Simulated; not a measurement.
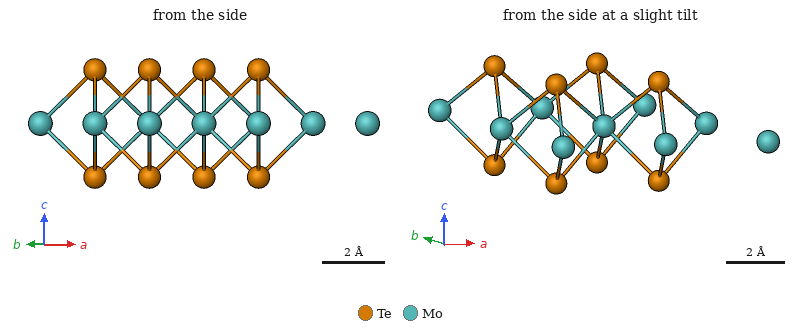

A ball-and-stick picture of a periodic sheet, seen from the side and from the side at a slight tilt. The surface normal points up in side views; the vacuum is left out. 2×2 cells are drawn in the plane, with atoms at the edges repeated.

The cell holds 2 Te, 1 Mo.

Question: Name the terminations.

Answer: The top face ends in Te, the bottom face in Te. The two faces are alike.

Question: What height do the atoms span?

Answer: About 3.5 Å from the lowest to the highest atom.

Question: Name the atomic layers in order from the top face down.

Answer: Three planes: Te / Mo / Te.

Question: How are the atoms bonded?

Answer: About every Te there are three Mo in a trigonal pyramidal arrangement at about 2.7 Å. Each Mo has six Te in a trigonal prismatic arrangement at about 2.7 Å. The bonds build Te2Mo layers parallel to the surface.

Origin of the cell: a structure listed in the Materials Project. It was relaxed with the program, DFT LDA, scalar-relativistic, plane waves, PAW under a constraint or pressure on the cell, so some stress remains.

Time and hardware: the LDA cell relaxation behind this (3 atoms in its input) took 2.5 min (wall time) on one thread of Intel Xeon at 2.5 GHz (Skylake/Cascade Lake), with a peak memory of 0.49 GiB. The host was shared, so the time is rough. The program was a development build.
